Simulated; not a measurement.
# Capture of an electron: V_S(2) in Li₉S₃N

An S vacancy (V_S(2)) in Li₉S₃N (Pm3̄m), in a supercell of 208 atoms. It takes up an electron and goes from charge +1 to 0, without light: the energy goes into the lattice (PBEsol curves).

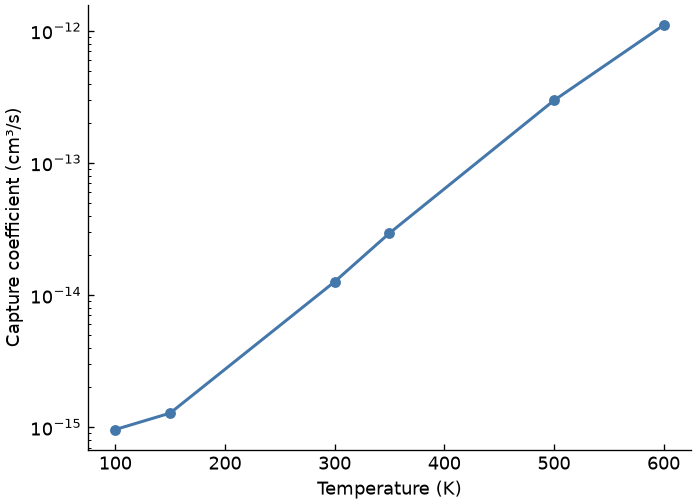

At 300 K the coefficient is 1.3 × 10⁻¹⁴ cm³/s. With 1 × 10¹⁷ such defects per cm³ a free electron would last about 0.00079 s if nothing else caught it; capture with light isn't counted. From 100 to 600 K it changes by a factor of 1200, upwards, as is usual for capture by vibrations. Only one effective coordinate of the defect is counted, no long-range polar vibration of the host. In PBEsol each capture sets 1.16 eV free, which goes into vibrations; as the gap is too small there, the true figure may well be larger. Such rates depend exponentially on the curves, so errors of a power of ten or more are common, and a semilocal functional misplaces the level. Whether Li₉S₃N takes this structure at room conditions isn't tested here.

Values given without a source come from calculations.

Measured cost of this study's runs, whether or not they are used above, all on 4 threads of Arm Neoverse V1, shared host:

| run | level | formula | atoms | charge | k-mesh | cutoff | runs | wall time |
| --- | --- | --- | --- | --- | --- | --- | --- | --- |
| relaxation of atoms | PBEsol, spin-polarised | Li144S47N16 | 207 | +1 | 1×1×1 | 420 eV | 1 | 6.7 min |
| relaxation of atoms | PBEsol | Li144S47N16 | 207 | 0 | 1×1×1 | 420 eV | 1 | 3.3 min |
| relaxation of atoms | PBEsol | Li9S3N | 26 | 0 | 2×2×2 | 420 eV | 1 | 3.3 s |
| SCF and fields at the nuclei, from a saved state | PBEsol, spin-polarised | Li144S47N16 | 207 | +1 | 1×1×1 | 420 eV | 1 | 2.1 min |
| SCF, from a saved state | PBEsol | Li144S47N16 | 207 | 0 | 1×1×1 | 420 eV | 7 | 68 to 90 s each |
| SCF | PBEsol | Li9S3N | 26 | 0 | 2×2×2 | 420 eV | 1 | 2.2 s |
| SCF and bands | PBEsol | Li9S3N | 13 | 0 | 5×5×5 | 420 eV | 2 | 3.5 to 4.3 s each |
| SCF, from a saved state | PBEsol, spin-polarised | Li144S47N16 | 207 | +1 | 1×1×1 | 420 eV | 5 | 84 s to 3.6 min each |
| SCF | PBEsol | Li144S47N16 | 207 | 0 | 1×1×1 | 820 eV | 1 | 3.9 min |
| SCF, from a saved state | PBEsol | Li144S47N16 | 207 | 0 | 1×1×1 | 820 eV | 4 | 3.8 to 4.1 min each |
| SCF and states at listed k-points, from a saved state | PBEsol | Li9S3N | 13 | 0 | 5×5×5 | 420 eV | 1 | 1.4 s |
| capture-carriers (post-processing) | PBEsol | Li144S47N16 | 207 | 0 | – | – | 1 | 0.48 s |

Each time is that of one step. Some steps read the files of earlier runs, which need not all be listed here.
